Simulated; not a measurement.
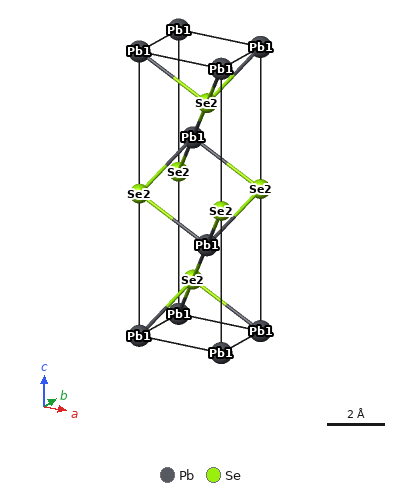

Figure 1. The input geometry (ball-and-stick view of the cell 3 times as large as that of the calculation, set on its symmetry axes, seen slightly off an axis; atoms are numbered from 1 in the order of the input). Near neighbours in the crystal (not all of them lie inside the picture): Pb has 6 Se at 3.06 Å; Se has 6 Pb at 3.06 Å.

## Field-gradient calculation, with input and output: PbSe

PbSe (2 atoms in the cell), computed with DFT, PBE, PAW with the program's default frozen-core files, scalar-relativistic, no spin polarisation.

The structure derives from an entry of the Crystallography Open Database. It belongs to a series of runs on one base structure; here: equal xy, yz and zx shear strains of -3 %, PAW files. Figures and captions count atoms from 1; the log counts them from 0 in places.

## The input
```yaml
crystal:
  lattice:
    - [-0.0918645, 3.01621775, 3.01621775]
    - [3.01621775, -0.0918645, 3.01621775]
    - [3.01621775, 3.01621775, -0.0918645]
  atoms:
    - { symbol: Pb, position: [0.0, 0.0, 0.0] }
    - { symbol: Se, position: [0.5, 0.5, 0.5] }
kpoints:
  mp_grid: { grid: [9, 9, 9] }
scf:
  occupations: { method: fermi_dirac, width: 0.01 }
hamiltonian:
  xc: pbe
  pseudopotentials: { kind: paw }
output:
  forces: true
  stress: true
  eigenvalues: true
  efg: { contact_densities: true }
  write_density: true
  write_potential: true
  elf: true
  volumetric_format: npy
```

Run on 1 thread of Arm Neoverse V1, 24 GiB of memory available, shared host.

Command:
```bash
dft run input.yaml --threads 1 --pin off --max-ram 3072MiB --backend cpu --events-out ev --progress --plain --runs-dir out
```

## Output
```
Pb: output.efg is read without spin–orbit coupling, which moves field gradients at and beside such atoms by some per cent and up to a factor of two; PAW files take it under magnetization.noncollinear and magnetization.spin_orbit
Engine: dft, aarch64-unknown-linux-gnu
Pseudopotentials: kind: paw
Pseudopotential: Pb, paw, valence charge 14, recommended cutoff 420 eV (normal), Pb.paw
Pseudopotential: Se, paw, valence charge 16, recommended cutoff 420 eV (normal), Se.paw
Functional definition: PBE
  parameter kappa = 0.804
  parameter beta = 0.06672455060314922
  exchange = pbe_x(kappa = kappa, mu = beta*pi^2/3)
  correlation = pbe_c(beta = beta)
Crystal: 2 atoms, lattice volume = 57.387 Å³
Basis set: ecut = 420 eV, 1133 PW (Γ), exchange–correlation on 60×60×60 points (8 copies of the dense FFT grid, shifted against one another)
Bands: 19, of which v1, the nominal top of the filled ones, is band 15 counted from 1 (14 counted from 0)
Symmetry: 12 space group operations
Space group: R-3m (ITA 166), of the structure as read, at distance tolerance 3.9e-5 Å
k-points: 85 of 729
Non-local potential: Pb, projectors of the file, l = 0: 2, l = 1: 2, l = 2: 2, l = 3: 2
Non-local potential: Se, projectors of the file, l = 0: 2, l = 1: 2, l = 2: 3, l = 3: 1
PAW form: soft (Blöchl's): semilocal exchange-correlation on the pseudo side does not see the compensation charge
PAW one-centre angular grid: Pb, 590 points (default); XC on 64 Gauss nodes
PAW one-centre angular grid: Se, 590 points (default); XC on 64 Gauss nodes
Initial density: superposition of atomic densities (neutral atoms: chi_scale 0, normalization atom), corrected by the library's trained network
Initial wavefunctions: pseudopotential atomic-orbital guess
Functional: x = pbe(κ = 0.804, μ = 0.2195149727645171), c = pbe(β = 0.06672455060314922)
SCF iter   1: F=—  HF=-17376.596389 eV  |F-HF|=—  |Δ(HF+E_count)|=         —  Δρ=6.27e-4  dr2=2.26e-4  ethr=1.77e-3  ⟨swp⟩=6.4  Hψ=7875  notcnv=0
preconditioner: auto → none  [insulator: Δε(μ)=0.422 eV  Ē_g=15.314 eV  σ=0.010 eV  W_gap=1.00  n_scr=14 (ndim 8)  ℏωp=21.9 eV  f_vac=0.019  D(μ)=0.00/eV (n_scr^D=0)  ε∞_Penn≈3.0]
SCF iter   2: F=—  HF=-17376.595772 eV  |F-HF|=—  |Δ(HF+E_count)|=   6.17e-4  Δρ=3.72e-4  dr2=4.49e-5  ethr=7.53e-7  ⟨swp⟩=2.8  Hψ=4047  notcnv=0
SCF iter   3: F=—  HF=-17376.595779 eV  |F-HF|=—  |Δ(HF+E_count)|=   6.66e-6  Δρ=1.81e-4  dr2=1.00e-5  ethr=1.50e-7  ⟨swp⟩=2.0  Hψ=2890  notcnv=0
SCF iter   4: F=—  HF=-17376.595795 eV  |F-HF|=—  |Δ(HF+E_count)|=   1.63e-5  Δρ=5.20e-5  dr2=1.97e-6  ethr=3.34e-8  ⟨swp⟩=2.0  Hψ=2879  notcnv=0
SCF iter   5: F=—  HF=-17376.595794 eV  |F-HF|=—  |Δ(HF+E_count)|=   8.13e-7  Δρ=1.85e-5  dr2=2.27e-7  ethr=6.58e-9  ⟨swp⟩=2.0  Hψ=2442  notcnv=0
SCF iter   6: F=-17376.595794 eV  HF=-17376.595794 eV  |F-HF|=2.50e-9  |Δ(HF+E_count)|=   6.32e-8  Δρ=3.30e-6  dr2=4.71e-9  ethr=3.33e-10  ⟨swp⟩=9.1  Hψ=12159  notcnv=0
SCF 1 converged in 6 iterations: F = -17376.595794 eV  dr2 = 4.71e-9
  greatest PAW one-centre occupation: 1.000 electrons in one spin orbital (limit 2), on the Se atom at site 1 (counted from 0), in its partial waves of l = 2
```

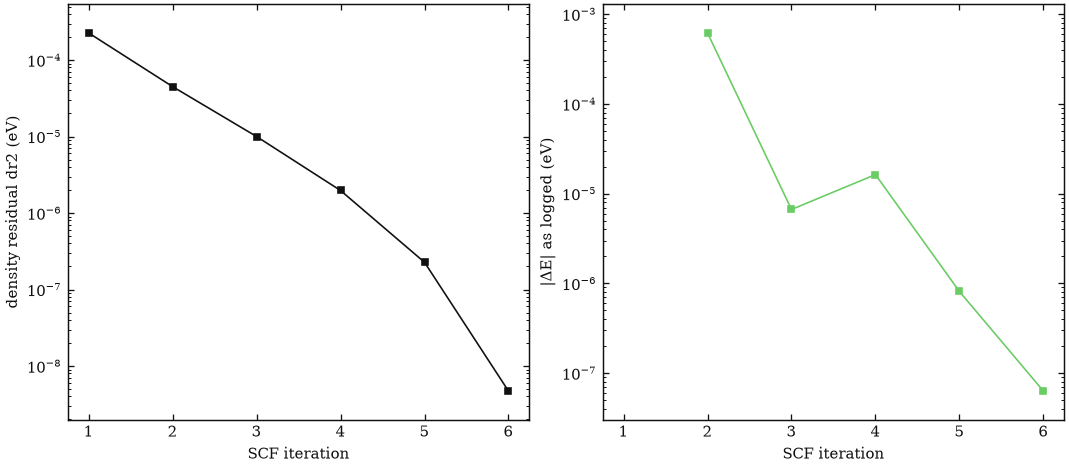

Figure 2. Convergence of the self-consistent field: density residual dr2 and size of the energy change against the SCF iteration. The residual falls at every step.

```
SCF converged after 6 iterations
Free energy (F): -17376.595794 eV
Harris-Foulkes:  -17376.595794 eV  (|F-HF|=2.50e-9)
Internal energy: -17376.595794 eV  (E = F + TS)
E sigma→0 (E₀):  -17376.595794 eV
Fermi energy:    9.105311 eV
--- Per-component energies (eV) ---
  E_band       = -425.385067
  E_kinetic    = 406.222945
  E_local      = -3527.835013  (includes V_loc(G=0)·N_el)
  E_nonlocal   = -245.936161
  E_hartree    = 1642.835234
  E_xc         = -325.821431
  E_vxc        = -231.532464  (∫ρ·V_xc dr)
  E_paw        = -12314.674854  (= ΣΔE_a)
  E_vpaw       = -111.970271  (= ΣTr[D̂ρ^β])
  E_aug_tail   = -0.000557  (compensation charges beyond the density's cutoff)
  E_ewald      = -3011.385959
  E_smearing   = -0.000000  (= −TS)
  E_closure    = -0.000000  (closes the sum)
  Σ components = -17376.595794   (vs F -17376.595794, Δ=0.00e0)
--- Forces (eV/Å), atoms counted from 1 ---
  atom   1  Pb     0.00000000    -0.00000000    -0.00000000
  atom   2  Se    -0.00000000     0.00000000     0.00000000
  max |Σ_I F_I| component: 2.63e-31 eV/Å
--- Stress (GPa, compression-positive) ---
        2.328527       0.473408       0.473408
        0.473408       2.328527       0.473408
        0.473408       0.473408       2.328527
  P = ⅓ Tr σ = 2.3285 GPa (23.285 kbar)
--- PAW observables at the nuclei: V_zz in 10²¹ V/m², potentials from the cell's mean, atoms counted from 1 ---
  atom   1  Pb V_zz =    +1.115961   η = 0.0000   by run symmetry: allowed
            electrostatic potential = -17478.376180 V   contact ρ = 16532699.115078 e/Å³
  atom   2  Se V_zz =    -2.123369   η = 0.0000   by run symmetry: allowed
            electrostatic potential = -4712.887011 V   contact ρ = 262885.232813 e/Å³
--- Band table (eV; the first three rows and the last of 85) ---
  k-point 0: bands = ["-38.2033", "-38.2033", "-38.1957", "-38.1957", "-38.1917", "-7.8367", "-7.8367", "-7.8331", "-7.8202", "-7.8202", "-4.5693", "2.7022", "7.0290", "7.0290", "7.3726", "13.6753", "13.7616", "13.7616", "15.3477"]
  k-point 1: bands = ["-38.2033", "-38.2033", "-38.1957", "-38.1957", "-38.1917", "-7.8386", "-7.8363", "-7.8302", "-7.8215", "-7.8181", "-4.4773", "2.3767", "7.0707", "7.2503", "7.4134", "12.8424", "13.1961", "13.2012", "15.3627"]
  k-point 2: bands = ["-38.2033", "-38.2033", "-38.1957", "-38.1957", "-38.1917", "-7.8450", "-7.8388", "-7.8241", "-7.8199", "-7.8112", "-4.2189", "1.6258", "7.1912", "7.4344", "7.8156", "11.5176", "12.1956", "12.2700", "15.4721"]
  k-point 84: bands = ["-38.2033", "-38.2033", "-38.1956", "-38.1956", "-38.1916", "-7.8588", "-7.8465", "-7.8316", "-7.7982", "-7.7952", "-3.4075", "0.4623", "6.5687", "7.2385", "8.1634", "9.7641", "10.8037", "11.6745", "17.2394"]
```

## File rho_z.tsv
```
# z_ang	rho[e/angstrom^3]
# format = dft-planar-average/11
# lattice	-0.091864500	3.016217750	3.016217750
# lattice	3.016217750	-0.091864500	3.016217750
# lattice	3.016217750	3.016217750	-0.091864500
# sites	2
# site	82	0.000000000	0.000000000	0.000000000
# site	34	2.970285500	2.970285500	2.970285500
0.000000	7.189254e-1
0.142219	6.927535e-1
0.284438	6.223507e-1
0.426657	5.274702e-1
0.568875	4.291321e-1
0.711094	3.432082e-1
0.853313	2.800199e-1
0.995532	2.430852e-1
1.137751	2.304713e-1
1.279970	2.426354e-1
1.422188	2.897004e-1
1.564407	3.940520e-1
1.706626	5.836455e-1
1.848845	8.563767e-1
1.991064	1.125969e0
2.133283	1.242341e0
2.275501	1.125969e0
2.417720	8.563767e-1
2.559939	5.836455e-1
2.702158	3.940520e-1
2.844377	2.897004e-1
2.986596	2.426354e-1
3.128814	2.304713e-1
3.271033	2.430852e-1
3.413252	2.800199e-1
3.555471	3.432082e-1
3.697690	4.291321e-1
3.839909	5.274702e-1
3.982127	6.223507e-1
4.124346	6.927535e-1
```

## File v_z.tsv
```
# z_ang	v_es[eV]	v_tot[eV]
# format = dft-planar-average/11
# xc	pbe
# density_cutoff_ev	1680
# datasets	Pb=:simpson_from_first_knot:soft	Se=:simpson_from_first_knot:soft
# lattice	-0.091864500	3.016217750	3.016217750
# lattice	3.016217750	-0.091864500	3.016217750
# lattice	3.016217750	3.016217750	-0.091864500
# sites	2
# site	82	0.000000000	0.000000000	0.000000000
# site	34	2.970285500	2.970285500	2.970285500
0.000000	2.398731e0	-7.925818e0
0.142219	2.458087e0	-7.827314e0
0.284438	2.658203e0	-7.510192e0
0.426657	3.051154e0	-6.929131e0
0.568875	3.696066e0	-6.045714e0
0.711094	4.615696e0	-4.874417e0
0.853313	5.733930e0	-3.541543e0
0.995532	6.764527e0	-2.372319e0
1.137751	7.369855e0	-1.704928e0
1.279970	7.503475e0	-1.569457e0
1.422188	7.421308e0	-1.713394e0
1.564407	7.396597e0	-1.867161e0
1.706626	7.447847e0	-1.983161e0
1.848845	7.504590e0	-2.083608e0
1.991064	7.545239e0	-2.151017e0
2.133283	7.559203e0	-2.175078e0
2.275501	7.545239e0	-2.151017e0
2.417720	7.504590e0	-2.083608e0
2.559939	7.447847e0	-1.983161e0
2.702158	7.396597e0	-1.867161e0
2.844377	7.421308e0	-1.713394e0
2.986596	7.503475e0	-1.569457e0
3.128814	7.369855e0	-1.704928e0
3.271033	6.764527e0	-2.372319e0
3.413252	5.733930e0	-3.541543e0
3.555471	4.615696e0	-4.874417e0
3.697690	3.696066e0	-6.045714e0
3.839909	3.051154e0	-6.929131e0
3.982127	2.658203e0	-7.510192e0
4.124346	2.458087e0	-7.827314e0
```

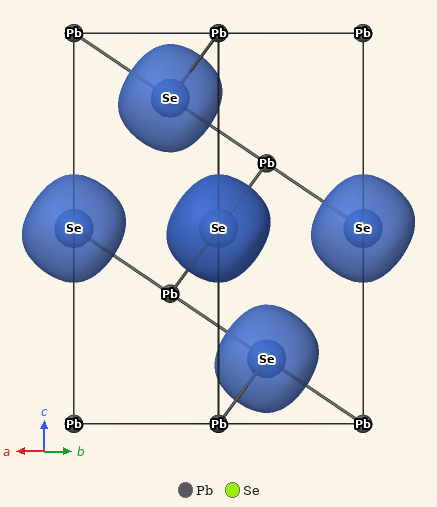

Figure 3. Isosurface of the electron localisation function at 0.6 (blue), seen along [110]. Core shells and regions of very low density are left out. Sticks mark near contacts. The outline is the cell set on symmetry axes. Profiles from the grid: Pb–Se (3.06 Å): the ELF peaks at about 0.80 in the valence shell of Se, 0.8 Å from its nucleus, and drops to about 0.25 between the two atoms. In a PAW calculation such maps are meaningful between the atoms, not at the nuclei.

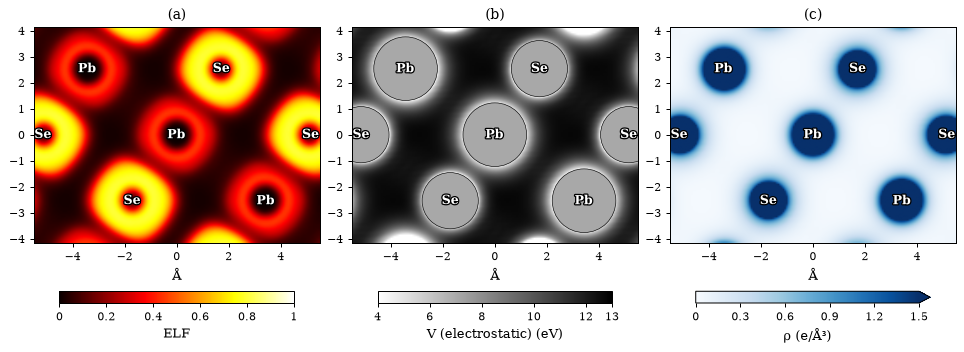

Figure 4. (a) electron localisation function; (b) electrostatic potential (local pseudopotential plus Hartree) felt by an electron; (c) valence pseudo-density on the (110) plane of the conventional cell. Grey discs, where drawn, cover atomic cores. Pb–Se (3.06 Å): ρ is about 0.21 e/Å³ halfway; the ELF peaks at about 0.80 in the valence shell of Se, 0.8 Å from its nucleus, and drops to about 0.25 between the two atoms. Away from the nuclei the density in this plane falls to 0.02 e/Å³ at its lowest. Outside the cores the potential energy rises away from the atoms and is highest about 2.2 Å from the nearest atoms; outside the discs it spans about 8 eV, and its zero is arbitrary.

## Key numbers

| quantity | value |
| --- | --- |
| outcome | converged |
| space group (tolerance 0.01 Å) | R-3m (166) |
| electrons treated | 30 |
| free energy | −17376.5958 eV |
| Fermi energy | 9.105 eV |
| gap on the k-point mesh | 0.42 eV |
| pressure | 2.33 GPa |
| field gradient V_zz (10²¹ V/m²) | Pb 1.12, Se −2.12 |
| largest force (length of the vector) | under 0.001 eV/Å |
| wall time | 8.3 s |
| peak memory | 0.45 GiB |

## Remarks

The program warns: the field gradients leave out spin–orbit coupling. Spin–orbit coupling is left out, which matters for Pb.
